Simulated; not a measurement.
# How GaN absorbs and reflects light

Wanted: where GaN starts to absorb, how strongly, and its refractive index. The cell comes from an older database entry, whose edges can differ from later determinations, mostly by under a per cent.

Calculated with an electronic-structure code; DFT, PBE, plane-wave PAW, default files, scalar-relativistic, independent-particle optical response without local fields.

The database entry behind the starting cell differs from later determinations by our own check (about 0.3 % short, ideal inner coordinate), so it need not match the best structure at ambient conditions.

## (1) The starting structure

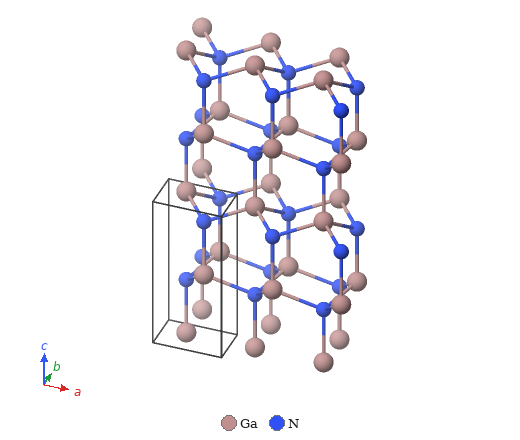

The starting structure, seen slightly off an axis (gallium pink, nitrogen blue). 3×2×2 cells are drawn. Some periodic images of atoms are drawn too.

## (2) Ground state and bands

The self-consistent density comes first; it also tells whether there is a gap, which decides the occupations and the need for a Drude term.

This step: DFT, PBE, plane-wave PAW, default files, scalar-relativistic, ground state.

input.yaml reads:

```yaml
crystal:
  lattice:
    - [3.18, 0.0, 0.0]
    - [-1.59, 2.753960784, 0.0]
    - [0.0, 0.0, 5.166]
  atoms:
    - { symbol: Ga, position: [0.6666666667, 0.3333333333, 0.5] }
    - { symbol: Ga, position: [0.3333333333, 0.6666666667, 0.0] }
    - { symbol: "N", position: [0.6666666667, 0.3333333333, 0.875] }
    - { symbol: "N", position: [0.3333333333, 0.6666666667, 0.375] }
kpoints:
  mp_grid: { grid: [9, 9, 5] }
  band_path:
    path:
      - [[0.0, 0.0, 0.0], [0.5, 0.0, 0.0], [0.33333333, 0.33333333, 0.0], [0.0, 0.0, 0.0], [0.0, 0.0, 0.5], [0.5, 0.0, 0.5], [0.33333333, 0.33333333, 0.5], [0.0, 0.0, 0.5]]
      - [[0.5, 0.0, 0.5], [0.5, 0.0, 0.0]]
      - [[0.33333333, 0.33333333, 0.0], [0.33333333, 0.33333333, 0.5]]
    npoints: 5
scf:
  occupations: { method: fermi_dirac, width: 0.05 }
  n_extra_bands: 8
hamiltonian:
  xc: pbe
  pseudopotentials: { kind: paw }
output:
  forces: true
  stress: true
  populations: true
  write_bands: true
```

Run with:

```
dft run input.yaml --threads 4 --pin off --max-ram 8192MiB --backend cpu --events-out ev --progress --plain --runs-dir out
```

Numbers of over 12 decimals in the logs are rounded to 6 here.

The program printed:

```text
scf.n_extra_bands = 8 over 18 filled bands (N_el = 36.0): the run solves 26 bands
Engine: dft, aarch64-unknown-linux-gnu
Pseudopotentials: kind: paw
Pseudopotential: Ga, paw, valence charge 13, recommended cutoff 420 eV (normal), Ga.paw
Pseudopotential: N, paw, valence charge 5, recommended cutoff 420 eV (normal), N.paw
Functional definition: PBE
  parameter kappa = 0.804
  parameter beta = 0.066725
  exchange = pbe_x(kappa = kappa, mu = beta*pi^2/3)
  correlation = pbe_c(beta = beta)
Crystal: 4 atoms, lattice volume = 45.242 Å³
Basis set: ecut = 420 eV, 881 PW (Γ), exchange–correlation on 48×48×72 points (8 copies of the dense FFT grid, shifted against one another)
Bands: 26, of which v1, the nominal top of the filled ones, is band 18 counted from 1 (17 counted from 0)
Symmetry: 12 space group operations
Space group: P63mc (ITA 186), of the structure as read, at distance tolerance 3.6e-5 Å
k-points: 36 of 405 (time reversal used)
Non-local potential: Ga, projectors of the file, l = 0: 2, l = 1: 2, l = 2: 3, l = 3: 1
Non-local potential: N, projectors of the file, l = 0: 2, l = 1: 2, l = 2: 1
PAW form: soft (Blöchl's): semilocal exchange-correlation on the pseudo side does not see the compensation charge
PAW one-centre angular grid: Ga, 590 points (default); XC on 64 Gauss nodes
PAW one-centre angular grid: N, 110 points (default); XC on 64 Gauss nodes
Initial density: superposition of atomic densities (neutral atoms: chi_scale 0, normalization atom), corrected by the library's trained network
Initial wavefunctions: pseudopotential atomic-orbital guess
Functional: x = pbe(κ = 0.804, μ = 0.219515), c = pbe(β = 0.066725)
SCF iter   1: F=—  HF=-8335.795468 eV  |F-HF|=—  |Δ(HF+E_count)|=         —  Δρ=8.44e-4  dr2=1.79e-4  ethr=1.77e-3  ⟨swp⟩=5.2  Hψ=3736  notcnv=0  defer=30
preconditioner: auto → Resta (q_TF=auto, 2.626 Å⁻¹)  ε∞=4.1  [insulator: Δε(μ)=1.958 eV  Ē_g=18.870 eV  σ=0.050 eV  W_gap=1.00  n_scr=22 (ndim 8)  ℏωp=33.1 eV  f_vac=0.008  D(μ)=0.00/eV (n_scr^D=0)  ε∞_Penn≈4.1]
SCF iter   2: F=—  HF=-8335.796100 eV  |F-HF|=—  |Δ(HF+E_count)|=   6.32e-4  Δρ=4.66e-4  dr2=5.28e-5  ethr=4.98e-7  ⟨swp⟩=2.2  Hψ=1871  notcnv=0  defer=45
SCF iter   3: F=—  HF=-8335.796222 eV  |F-HF|=—  |Δ(HF+E_count)|=   1.22e-4  Δρ=1.54e-4  dr2=5.36e-6  ethr=1.47e-7  ⟨swp⟩=2.0  Hψ=1482  notcnv=0  defer=45
SCF iter   4: F=—  HF=-8335.796228 eV  |F-HF|=—  |Δ(HF+E_count)|=   5.86e-6  Δρ=6.17e-5  dr2=1.00e-6  ethr=1.49e-8  ⟨swp⟩=2.0  Hψ=1482  notcnv=0  defer=45
SCF iter   5: F=—  HF=-8335.796229 eV  |F-HF|=—  |Δ(HF+E_count)|=   1.09e-6  Δρ=2.36e-5  dr2=1.78e-7  ethr=2.78e-9  ⟨swp⟩=2.5  Hψ=1338  notcnv=0  defer=45
SCF iter   6: F=-8335.796230 eV  HF=-8335.796230 eV  |F-HF|=1.44e-8  |Δ(HF+E_count)|=   4.07e-7  Δρ=4.43e-6  dr2=9.00e-9  ethr=2.78e-10  ⟨swp⟩=7.4  Hψ=4016  notcnv=0
SCF 1 converged in 6 iterations: F = -8335.796230 eV  dr2 = 9.00e-9
  greatest PAW one-centre occupation: 0.995 electrons in one spin orbital (limit 2), on the Ga atom at site 0 (counted from 0), in its partial waves of l = 2
NSCF: frozen V_eff on 48 k-points
SCF converged after 6 iterations
Free energy (F): -8335.796230 eV
Harris-Foulkes:  -8335.796230 eV  (|F-HF|=1.44e-8)
Internal energy: -8335.796230 eV  (E = F + TS)
E sigma→0 (E₀):  -8335.796230 eV
Fermi energy:    10.867133 eV
--- Per-component energies (eV) ---
  E_band       = -5.327326
  E_kinetic    = 495.402663
  E_local      = -3888.976448  (includes V_loc(G=0)·N_el)
  E_nonlocal   = 948.897564
  E_hartree    = 1791.444357
  E_xc         = -257.979583
  E_vxc        = -268.793403  (∫ρ·V_xc dr)
  E_paw        = -4240.758109  (= ΣΔE_a)
  E_vpaw       = -874.746177  (= ΣTr[D̂ρ^β])
  E_aug_tail   = 0.000054  (compensation charges beyond the density's cutoff)
  E_ewald      = -3183.826728
  E_smearing   = -0.000000  (= −TS)
  E_closure    = 0.000000  (closes the sum)
  Σ components = -8335.796230   (vs F -8335.796230, Δ=0.00e0)
--- Forces (eV/Å), atoms counted from 1 ---
  atom   1  Ga     0.00000000    -0.00000000    -0.13700036
  atom   2  Ga     0.00000000     0.00000000    -0.13700036
  atom   3  N      0.00000000    -0.00000000     0.13698480
  atom   4  N      0.00000000     0.00000000     0.13698480
  max |Σ_I F_I| component: 3.11e-5 eV/Å
--- Stress (GPa, compression-positive) ---
        6.579177       0.000000      -0.000000
        0.000000       6.579177       0.000000
       -0.000000       0.000000       8.727600
  P = ⅓ Tr σ = 7.2953 GPa (72.953 kbar)
--- Band table (eV; the first three rows and the last of 36) ---
  k-point 0: bands = [... 14 lower, 8.7902, 9.7924, 9.8519, 9.8519, 11.8163, 14.1548, 19.1050, 19.7819, ... 4 higher]
  k-point 1: bands = [... 14 lower, 8.8870, 8.8870, 9.7461, 9.7461, 12.6955, 14.2293, 18.8382, 19.8261, ... 4 higher]
  k-point 2: bands = [... 14 lower, 9.1445, 9.1445, 9.4728, 9.4728, 13.8072, 14.2843, 18.4037, 18.6576, ... 4 higher]
  k-point 35: bands = [... 14 lower, 5.2558, 6.0313, 8.2087, 8.2087, 16.5007, 16.5007, 16.6203, 17.6366, ... 4 higher]
--- Löwdin populations: 4 sites ---
  site symbol       q [e]
     0     Ga     12.2244
     1     Ga     12.2244
     2      N      5.7386
     3      N      5.7386
  spilling = 0.002053 (of n_electrons = 36.000000)
```

It took 1.5 s on 4 threads of Arm Neoverse V2, shared host; peak memory 0.38 GiB.

The column dr2 measures how far the density is from self-consistency, as an energy; F and HF (Harris–Foulkes) agree once it is small.

This step gave:

| Quantity | Value |
| --- | --- |
| free energy | -8335.7962 eV |
| Fermi energy | 10.87 eV |
| gap by band count | 1.964 eV |
| electrons | 36 |
| symmetry operations | 12 |
| pressure | 7.295 GPa |
| gap on the k-mesh | 1.964 eV |
| volume | 45.24 Å³ |
| gap on the path | 1.964 eV |
| least direct gap on the path | 1.964 eV |

There is a gap, 1.96 eV on the path, so no carriers' term is needed. The cell is left with a pressure of 7.3 GPa and forces up to 0.14 eV/Å, as it stands unrelaxed at this level.

Electronic bands along the path, in eV, zero at the Fermi level; v1 is the highest filled band, c1 the lowest empty one:

| point | v4 | v3 | v2 | v1 | c1 | c2 | c3 | c4 |
| --- | --- | --- | --- | --- | --- | --- | --- | --- |
| Γ | -2.08 | -1.07 | -1.01 | -1.01 | 0.95 | 3.29 | 8.24 | 8.91 |
| M | -5.29 | -3.80 | -3.28 | -2.00 | 4.07 | 4.60 | 5.06 | 7.65 |
| K | -6.35 | -4.06 | -4.06 | -3.73 | 4.12 | 6.86 | 6.86 | 7.42 |
| Γ | -2.08 | -1.07 | -1.01 | -1.01 | 0.95 | 3.29 | 8.24 | 8.91 |
| A | -1.56 | -1.56 | -1.56 | -1.56 | 3.28 | 3.28 | 7.53 | 7.53 |
| L | -2.98 | -2.98 | -2.94 | -2.94 | 3.41 | 3.41 | 6.83 | 6.83 |
| H | -5.24 | -5.24 | -2.52 | -2.52 | 5.48 | 5.48 | 6.31 | 6.31 |
| A | -1.56 | -1.56 | -1.56 | -1.56 | 3.28 | 3.28 | 7.53 | 7.53 |
| jump to L | -2.98 | -2.98 | -2.94 | -2.94 | 3.41 | 3.41 | 6.83 | 6.83 |
| M | -5.29 | -3.80 | -3.28 | -2.00 | 4.07 | 4.60 | 5.06 | 7.65 |
| jump to K | -6.35 | -4.06 | -4.06 | -3.73 | 4.12 | 6.86 | 6.86 | 7.42 |
| H | -5.24 | -5.24 | -2.52 | -2.52 | 5.48 | 5.48 | 6.31 | 6.31 |

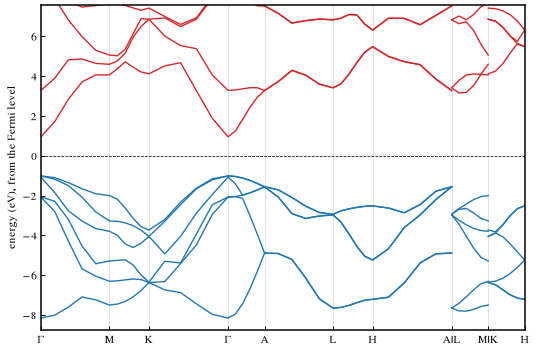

Electronic bands along the path; lines of filled and empty bands in two colours.

## (3) Spectrum

The spectrum is a sum over vertical transitions between filled and empty bands at the fixed density, so many empty bands are needed.

This step: DFT, PBE, plane-wave PAW, default files, scalar-relativistic, independent-particle optical response without local fields.

input.yaml, the sections that differ from step 2:

```yaml
kpoints:
  mp_grid: { grid: [9, 9, 5] }
scf:
  occupations: { method: fixed }
output:
  optics:
    e_range: [0, 14]
    de: 0.05
    sigma: 0.1
    nscf_kmesh: { grid: [9, 9, 5] }
    bands: { spectra_wanted_up_to: 14 }
# crystal, hamiltonian: as in step 2
```

The program printed:

```text
[...]
Crystal: 4 atoms, lattice volume = 45.242 Å³
Basis set: ecut = 420 eV, 881 PW (Γ)
Bands: 22, of which v1, the nominal top of the filled ones, is band 18 counted from 1 (17 counted from 0)
[... 1 set-up line as in the run before ...]
[...]
k-points: 36 of 405 (time reversal used)
[...]
SCF iter   1: F=—  HF=-8335.795474 eV  |F-HF|=—  |Δ(HF+E_count)|=         —  Δρ=8.45e-4  dr2=1.81e-4  ethr=1.77e-3  ⟨swp⟩=4.3  Hψ=2816  notcnv=0  defer=37
[...]
SCF iter   9: F=-8335.796220 eV  HF=-8335.796220 eV  |F-HF|=1.82e-12  |Δ(HF+E_count)|=  2.55e-11  Δρ=7.36e-8  dr2=2.42e-12  ethr=1.00e-12  ⟨swp⟩=3.7  Hψ=2359  notcnv=0
SCF 1 converged in 9 iterations: F = -8335.796220 eV  dr2 = 2.42e-12
[...]
NSCF: frozen V_eff on 36 k-points
[...]
output.optics: what the bands over the 35 summed would add to eps1, eps2 and the energy-loss function is held between a lower and an upper bound (7 Lanczos steps). eps1, eps2 and their loss function (loss_summed_bands) are given on every row as the summed bands alone make them. Along an axis, on a row where the two bounds hold the loss function to about 1 % of the greater of itself and 0.5 % of |1/eps|, its cell (loss_completed) is given, with the completed eps1 and eps2 that it is formed of (a cell that is left empty reads nan in the table and null in the record). The two bounds hold it so along every axis on all 281 rows up to 14.000 eV. [rest of the remark cut]
SCF converged after 9 iterations
Free energy (F): -8335.796220 eV
[...]
Internal energy: -8335.796220 eV  (E = F + TS)
E sigma→0 (E₀):  -8335.796220 eV
Fermi energy:    9.851949 eV
[...]
--- Band table (eV; the first three rows and the last of 36) ---
  k-point 0: bands = [... 14 lower, 8.7902, 9.7925, 9.8519, 9.8519, 11.8163, 14.1548, 19.1050, 19.7819]
  k-point 1: bands = [... 14 lower, 8.8870, 8.8870, 9.7461, 9.7461, 12.6956, 14.2293, 18.8383, 19.8261]
  k-point 2: bands = [... 14 lower, 9.1445, 9.1445, 9.4729, 9.4729, 13.8072, 14.2843, 18.4037, 18.6576]
  k-point 35: bands = [... 14 lower, 5.2558, 6.0313, 8.2087, 8.2087, 16.5007, 16.5007, 16.6204, 17.6367]
```

It took 25 s on 4 threads; peak memory 0.73 GiB.

Numbers from this step:

* electronic dielectric constant ε∞, mean over x, y and z (by symmetry where fewer were run): 5.918
* absorption onset, first axis (α over 10⁴ cm⁻¹, or the direct gap if that lies higher): 1.985 eV
* main peak of Im epsilon, first axis: 7.875 eV
* photocurrent from vertical transitions in a film 500 nm thick on a perfect mirror (two passes), AM1.5G, no front reflection, all carriers collected: 14.52 mA/cm²
* least direct gap on the mesh: 1.964 eV
* bands summed: 35
* spectra valid up to: 21.98 eV
* program's estimate of the k-sum error in Im epsilon: 0.07 %
* electrons in the f-sum: 14.16

The Im ε has structure finer than the step of the table below, so its rows give means over 1 eV, whole bins alone (the curve runs from 0 to 14 eV). Peaks (eV: height): E ∥ x or y 6.6: 8.32, 7.8: 9.02, 9.1: 7.44, 11.0: 7.56; E ∥ z 5.8: 9.69, 7.8: 8.80, 9.8: 6.80, 10.8: 11.1, 11.5: 9.20.

The Im ε by photon energy; means over each step:

| photon energy (eV) | E ∥ x or y | E ∥ z |
| --- | --- | --- |
| 1 | 0 | 0 |
| 2 | 0.425 | 0.388 |
| 3 | 1.27 | 1.38 |
| 4 | 1.53 | 1.74 |
| 5 | 2.46 | 2.42 |
| 6 | 6.14 | 7.95 |
| 7 | 6.84 | 7.15 |
| 8 | 7.67 | 6.69 |
| 9 | 6.16 | 4.11 |
| 10 | 5.10 | 4.92 |
| 11 | 6.53 | 8.55 |
| 12 | 5.14 | 5.02 |
| 13 | 2.38 | 2.00 |

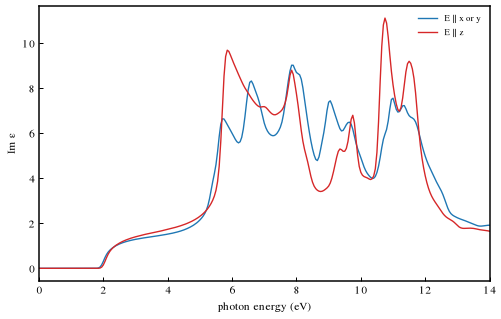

Im ε, plotted against photon energy.

Table of Re ε by photon energy:

```
photon energy (eV)  E ∥ x or y   E ∥ z
                 0        5.88    6.00
                 1        6.03    6.15
                 2        7.05    7.16
                 3        6.63    6.88
                 4        6.87    7.06
                 5        8.23    8.28
                 6        6.66    6.87
                 7        3.81    3.67
                 8        2.53  0.0387
                 9        2.42    2.74
                10      -0.181    1.23
                11       0.733   -1.19
                12       -3.03   -4.60
                13       -2.17   -2.19
                14       -1.43   -1.24
```

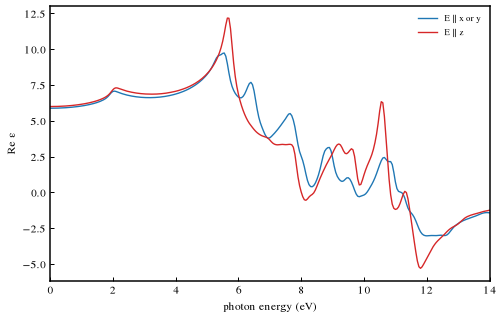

Re ε, plotted against photon energy.

The reflectivity at normal incidence has structure finer than the step of the table below, so its rows give means over 1 eV, whole bins alone (the curve runs from 0 to 14 eV). Peaks (eV: height): E ∥ x or y 6.6: 32.7, 8.2: 36.5, 9.8: 34.6, 12.7: 54.3; E ∥ z 5.8: 36.4, 8.0: 37.8, 9.8: 32.1, 10.9: 43.2, 12.0: 60.4.

Reflectivity at normal incidence against photon energy; means over each step:

| photon energy (eV) | E ∥ x or y (%) | E ∥ z (%) |
| --- | --- | --- |
| 1 | 17.8 | 18.2 |
| 2 | 19.8 | 20.3 |
| 3 | 20.0 | 20.7 |
| 4 | 20.8 | 21.5 |
| 5 | 24.9 | 25.0 |
| 6 | 29.3 | 33.7 |
| 7 | 29.1 | 30.3 |
| 8 | 33.4 | 33.3 |
| 9 | 29.6 | 21.1 |
| 10 | 29.5 | 24.7 |
| 11 | 32.9 | 39.1 |
| 12 | 47.5 | 57.1 |
| 13 | 50.0 | 51.7 |

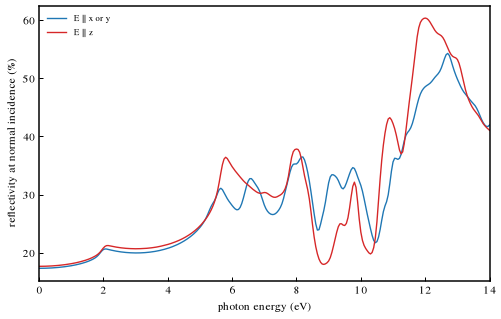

Reflectivity at normal incidence, plotted against photon energy.

Values under 1 per cm are given as 1. Table of absorption coefficient by photon energy:

```csv
photon energy (eV),E ∥ x or y (1/cm),E ∥ z (1/cm)
0,1,1
1,1,1
2,11716,5638
3,75638,80688
4,1.2e5,1.3e5
5,1.9e5,2.0e5
6,6.5e5,9.3e5
7,9.6e5,1.1e6
8,1.5e6,1.6e6
9,1.5e6,8.7e5
10,1.6e6,1.3e6
11,2.1e6,2.4e6
12,2.6e6,2.8e6
13,2.1e6,2.1e6
14,2.0e6,1.8e6
```

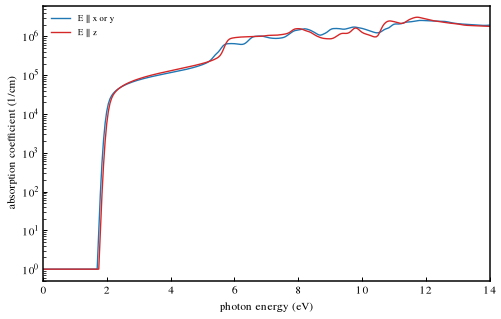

Absorption coefficient, plotted against photon energy.

Refractive index n and extinction k against photon energy:

| photon energy (eV) | n, E ∥ x or y | k, E ∥ x or y | n, E ∥ z | k, E ∥ z |
| --- | --- | --- | --- | --- |
| 0 | 2.42 | 0 | 2.45 | 0 |
| 2 | 2.66 | 0.0578 | 2.68 | 0.0278 |
| 4 | 2.64 | 0.288 | 2.68 | 0.323 |
| 6 | 2.80 | 1.07 | 3.04 | 1.53 |
| 8 | 2.41 | 1.81 | 1.97 | 1.96 |
| 10 | 1.54 | 1.60 | 1.68 | 1.27 |
| 12 | 1.18 | 2.11 | 0.886 | 2.32 |
| 14 | 0.693 | 1.38 | 0.641 | 1.29 |

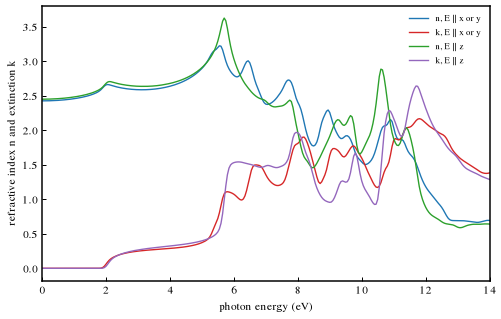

Refractive index n and extinction k, plotted against photon energy.

At chosen wavelengths:

```csv
wavelength (nm),n xy,k xy,R (%) xy,1/α xy,n z,k z,R (%) z,1/α z
1550,2.44,0.000,17.6,over 1 mm,2.47,0.000,17.9,over 1 mm
1064,2.47,0.000,17.9,over 1 mm,2.49,0.000,18.3,over 1 mm
633,2.64,0.034,20.3,1.5 µm,2.65,0.013,20.5,3.8 µm
532,2.63,0.181,20.3,234 nm,2.68,0.177,21.0,239 nm
365,2.59,0.267,20.1,109 nm,2.64,0.292,20.8,100 nm
308,2.64,0.289,20.8,85 nm,2.68,0.325,21.4,75 nm
248,2.89,0.371,24.3,53 nm,2.90,0.397,24.6,50 nm
```

Rows near the edge hang on the gap, which this functional as a rule makes too small, and phonon-assisted absorption is left out.

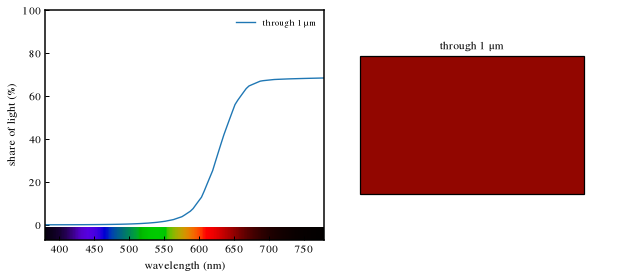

Light through 1 µm across the visible range, with the colour that it makes of daylight (sRGB).

A film 1 µm thick would pass 6 % of daylight and look red, dark in transmission (x = 0.651, y = 0.341). A larger true gap would move the edge to shorter wavelengths and change the colour.

At 1064 nm the birefringence n(z) − n(x) is +0.025: the crystal is uniaxial positive at this level.

The f-sum over the summed bands holds 14.2 of the cell's 36 electrons outside the frozen cores, 24 of which lie in bands more than 12 eV below the Fermi level, whose transitions come at higher energies. Up to 14 eV the strength has a mean oscillator energy of 8.1 eV, close to the main peak.

## (4) Results

```
gap on the path                                                                                                                                     : 1.96 eV
least direct gap on the path                                                                                                                        : 1.96 eV
electronic dielectric constant ε∞, mean over x, y and z (by symmetry where fewer were run) (independent particles)                                  : 5.92
absorption onset, first axis (α over 10⁴ cm⁻¹, or the direct gap if that lies higher)                                                               : 1.99 eV
main peak of Im epsilon, first axis                                                                                                                 : 7.87 eV
photocurrent from vertical transitions in a film 500 nm thick on a perfect mirror (two passes), AM1.5G, no front reflection, all carriers collected : 14.5 mA/cm²
```

What this shows: At this level (PBE, independent particles) GaN has a mean ε∞ = 5.92 and n = 2.44 at 1550 nm (E ∥ x); absorption sets in near 2.0 eV, and Im ε peaks at 7.9 eV (E ∥ x). The gap on the path is direct, 1.96 eV. The absorption coefficient passes 10⁴ cm⁻¹ at 1.99 eV, inside the visible range. Distinct maxima of Im ε, read by a parabola through the highest points, lie at 6.59 eV (8.3), 7.87 eV (9.1), 9.04 eV (7.4) and 10.98 eV (7.6) for E ∥ x or y. The static values by axis are 5.88 (xy), 6.00 (z). The f-sum over the summed bands holds 14.2 of the cell's 36 electrons outside the frozen cores, 24 of which lie in bands more than 12 eV below the Fermi level, whose transitions come at higher energies. Up to 14 eV the strength has a mean oscillator energy of 8.1 eV, close to the main peak. A film 1 µm thick would pass 6 % of daylight and look red, dark in transmission (x = 0.651, y = 0.341). A larger true gap would move the edge to shorter wavelengths and change the colour. At 1064 nm the birefringence n(z) − n(x) is +0.025: the crystal is uniaxial positive at this level. Excitons and phonon-assisted transitions are missing, and so are local fields; PBE gaps are as a rule too small, which pulls the onset down and ε∞ up. In the base run ε includes the program's bounded estimate of what the bands above those summed add.

[Logs are printed without paths, hosts, clocks, repeated set-up lines and the standing remarks that a program may print on its own settings, such as how far it seeks lower states.]

[Hosts, paths, dates, database ids (printed as entryN), source tags and the programs' standing remarks are cut or masked in the printed files.]
